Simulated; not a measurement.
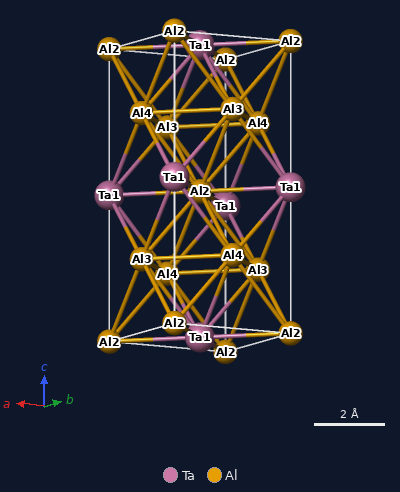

Fig. 1: The structure (ball-and-stick view of the cell 2 times as large as that of the calculation, set on its symmetry axes, seen at an oblique angle; atoms are numbered from 1 in the order of the input). Near neighbours in the crystal (not all of them lie inside the picture): Ta has 12 Al at 2.72 to 2.87 Å; Al has 8 Al at 2.72 to 2.87 Å and 4 Ta at 2.72 to 2.87 Å.

Single-point calculation of TaAl3

The run: single-point calculation of TaAl3 (4 atoms in the cell). Method and program: DFT PBE, scalar-relativistic, plane waves, PAW, no spin polarisation.

The structure derives from an entry of the Crystallography Open Database. Figures and captions count atoms from 1; the log counts them from 0 in places.

### The input
```yaml
crystal:
  lattice:
    - [-1.9205995331, 1.9205995331, 4.2700989619]
    - [1.9205995331, -1.9205995331, 4.2700989619]
    - [1.9205995331, 1.9205995331, -4.2700989619]
  atoms:
    - { symbol: Ta, position: [0.5, 0.5, 0.0] }
    - { symbol: Al, position: [0.0, 0.0, 0.0] }
    - { symbol: Al, position: [0.75, 0.25, 0.5] }
    - { symbol: Al, position: [0.25, 0.75, 0.5] }
basis:
  ecutwfc: 420
  ecutrho_ratio: 4
kpoints:
  mp_grid: { grid: [12, 12, 12] }
hamiltonian:
  xc: pbe
scf:
  occupations: { method: gaussian, width: 0.05 }
output:
  forces: true
  stress: true
  eigenvalues: true
```

Hardware: 8 threads of Arm Neoverse V2, 24 GiB of memory available, shared host.

Launched with:
```bash
dft run input.yaml --threads 8 --pin off --max-ram 15360MiB --backend cpu --events-out ev --progress --plain --runs-dir out
```

### Output
```
Engine: dft, aarch64-unknown-linux-gnu
Pseudopotentials: kind: paw
Pseudopotential: Ta, paw, valence charge 13, recommended cutoff 420 eV (normal), Ta.paw
Pseudopotential: Al, paw, valence charge 3, recommended cutoff 420 eV (normal), Al.paw
Functional definition: PBE
  parameter kappa = 0.804
  parameter beta = 0.06672455060314922
  exchange = pbe_x(kappa = kappa, mu = beta*pi^2/3)
  correlation = pbe_c(beta = beta)
Crystal: 4 atoms, lattice volume = 63.005 Å³
Basis set: ecut = 420 eV, 1219 PW (Γ), exchange–correlation on 72×72×72 points (8 copies of the dense FFT grid, shifted against one another)
Bands: 15, of which v1, the nominal top of the filled ones, is band 11 counted from 1 (10 counted from 0)
Symmetry: 16 space group operations
Space group: I4/mmm (ITA 139), of the structure as read, at distance tolerance 4.0e-5 Å
k-points: 163 of 1728
Non-local potential: Ta, projectors of the file, l = 0: 3, l = 1: 2, l = 2: 2, l = 3: 1
Non-local potential: Al, projectors of the file, l = 0: 2, l = 1: 2, l = 2: 1
PAW form: soft (Blöchl's): semilocal exchange-correlation on the pseudo side does not see the compensation charge
PAW one-centre angular grid: Ta, 590 points (default); XC on 64 Gauss nodes
PAW one-centre angular grid: Al, 110 points (default); XC on 64 Gauss nodes
Initial density: superposition of atomic densities (neutral atoms: chi_scale 0, normalization atom), corrected by the library's trained network
Initial wavefunctions: pseudopotential atomic-orbital guess
Functional: x = pbe(κ = 0.804, μ = 0.2195149727645171), c = pbe(β = 0.06672455060314922)
SCF iter   1: F=—  HF=-11546.016136 eV  |F-HF|=—  |Δ(HF+E_count)|=         —  Δρ=1.98e-3  dr2=2.33e-3  ethr=1.77e-3  ⟨swp⟩=5.9  Hψ=14836  notcnv=0
preconditioner: auto → Kerker (q_TF=auto, 2.289 Å⁻¹)  [metal: Δε(μ)=0.003 eV  Ē_g=6.106 eV  σ=0.050 eV  W_gap=0.03  n_scr=10 (ndim 8)  ℏωp=17.5 eV  f_vac=0.000  D(μ)=0.96/eV (n_scr^D=2)]
SCF iter   2: F=—  HF=-11546.016164 eV  |F-HF|=—  |Δ(HF+E_count)|=   2.74e-5  Δρ=9.81e-4  dr2=3.41e-4  ethr=1.06e-5  ⟨swp⟩=1.4  Hψ=4160  notcnv=0
SCF iter   3: F=—  HF=-11546.016291 eV  |F-HF|=—  |Δ(HF+E_count)|=   1.28e-4  Δρ=2.81e-4  dr2=3.71e-5  ethr=1.55e-6  ⟨swp⟩=2.0  Hψ=3324  notcnv=0
SCF iter   4: F=—  HF=-11546.016310 eV  |F-HF|=—  |Δ(HF+E_count)|=   1.90e-5  Δρ=3.46e-5  dr2=6.83e-7  ethr=1.69e-7  ⟨swp⟩=2.4  Hψ=3412  notcnv=0
iter 5 did not close the SCF: its close was put off for the readings that it lacked (scf_convergence_deferred on its scf_iter line)
SCF iter   5: F=-11546.016310 eV  HF=-11546.016310 eV  |F-HF|=3.85e-9  |Δ(HF+E_count)|=   1.98e-8  Δρ=4.81e-6  dr2=1.34e-8  ethr=3.10e-9  ⟨swp⟩=2.0  Hψ=3464  notcnv=0
SCF iter   6: F=-11546.016310 eV  HF=-11546.016310 eV  |F-HF|=4.73e-11  |Δ(HF+E_count)|=  5.97e-10  Δρ=7.71e-7  dr2=3.30e-10  ethr=6.11e-11  ⟨swp⟩=2.1  Hψ=8081  notcnv=0
SCF 1 converged in 6 iterations: F = -11546.016310 eV  dr2 = 3.30e-10
  greatest PAW one-centre occupation: 1.000 electrons in one spin orbital (limit 2), on the Ta atom at site 0 (counted from 0), in its partial waves of l = 0
SCF converged after 6 iterations
Free energy (F): -11546.016310 eV
Harris-Foulkes:  -11546.016310 eV  (|F-HF|=4.73e-11)
Internal energy: -11546.015117 eV  (E = F + TS)
E sigma→0 (E₀):  -11546.015714 eV
Entropy (-TS):   -0.001193 eV (-0.298 meV/atom)
Fermi energy:    11.786246 eV
--- Per-component energies (eV) ---
  E_band       = -136.770088
  E_kinetic    = 439.174457
  E_local      = -960.195483  (includes V_loc(G=0)·N_el)
  E_nonlocal   = 46.464187
  E_hartree    = 378.338144
  E_xc         = -339.671471
  E_vxc        = -293.572391  (∫ρ·V_xc dr)
  E_paw        = -9799.781570  (= ΣΔE_a)
  E_vpaw       = -125.317226  (= ΣTr[D̂ρ^β])
  E_aug_tail   = 0.000148  (compensation charges beyond the density's cutoff)
  E_ewald      = -1310.343529
  E_smearing   = -0.001193  (= −TS)
  E_closure    = 0.000000  (closes the sum)
  Σ components = -11546.016310   (vs F -11546.016310, Δ=0.00e0)
--- Forces (eV/Å), atoms counted from 1 ---
  atom   1  Ta     0.00000000     0.00000000     0.00000000
  atom   2  Al    -0.00000000     0.00000000    -0.00000000
  atom   3  Al     0.00000000     0.00000000     0.00000000
  atom   4  Al     0.00000000     0.00000000     0.00000000
  max |Σ_I F_I| component: 1.73e-17 eV/Å
--- Stress (GPa, compression-positive) ---
        1.772612       0.000000       0.000000
        0.000000       1.772612       0.000000
        0.000000      -0.000000       1.401953
  P = ⅓ Tr σ = 1.6491 GPa (16.491 kbar)
--- Band table (eV; the first three rows and the last of 163) ---
  k-point 0: bands = ["-55.8241", "-22.4478", "-22.4478", "-22.2683", "0.8782", "7.7841", "8.7991", "8.9548", "9.5697", "9.5697", "11.9664", "13.0906", "13.0906", "13.5239", "13.7629"]
  k-point 1: bands = ["-55.8240", "-22.4511", "-22.4506", "-22.2679", "1.0362", "7.9290", "8.4787", "8.9021", "9.1492", "9.9074", "11.1372", "13.2884", "13.3359", "13.6326", "14.1217"]
  k-point 2: bands = ["-55.8237", "-22.4598", "-22.4582", "-22.2667", "1.5016", "8.0615", "8.3286", "8.3329", "8.7955", "9.8090", "10.2642", "13.4325", "13.5496", "13.7415", "15.3212"]
  k-point 162: bands = ["-55.8241", "-22.4483", "-22.4483", "-22.2735", "2.9743", "3.1299", "8.3866", "10.4289", "10.4289", "10.5156", "11.7739", "11.7739", "12.1673", "14.7084", "17.0526"]
```

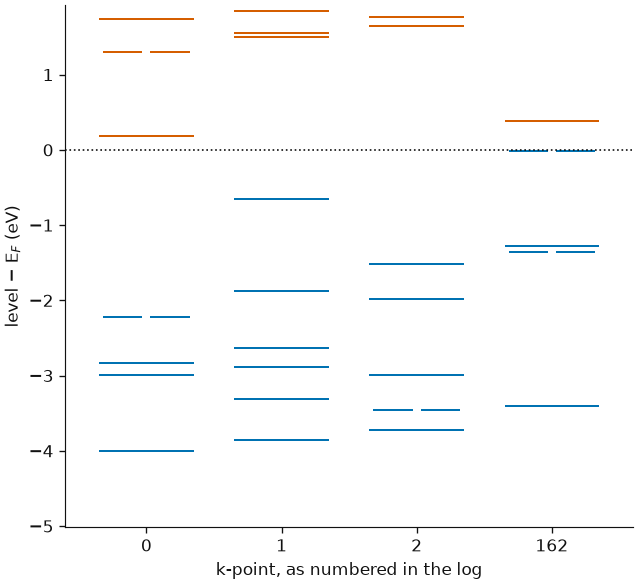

Fig. 2: Kohn–Sham levels near the Fermi level (dotted) at the few k-points that the log prints; levels within 0.02 eV of each other stand side by side. The system is metallic on the full mesh.

### Key numbers

- outcome: converged
- space group (tolerance 0.01 Å): I4/mmm (139)
- electrons treated: 22
- free energy: −11546.0163 eV
- Fermi energy: 11.786 eV
- gap on the k-point mesh: none (metallic)
- pressure: 1.65 GPa
- largest force (length of the vector): under 0.001 eV/Å
- wall time: 1.6 s (CPU time 7.8 s)
- peak memory: 0.48 GiB

Spin–orbit coupling is left out, which matters for Ta.
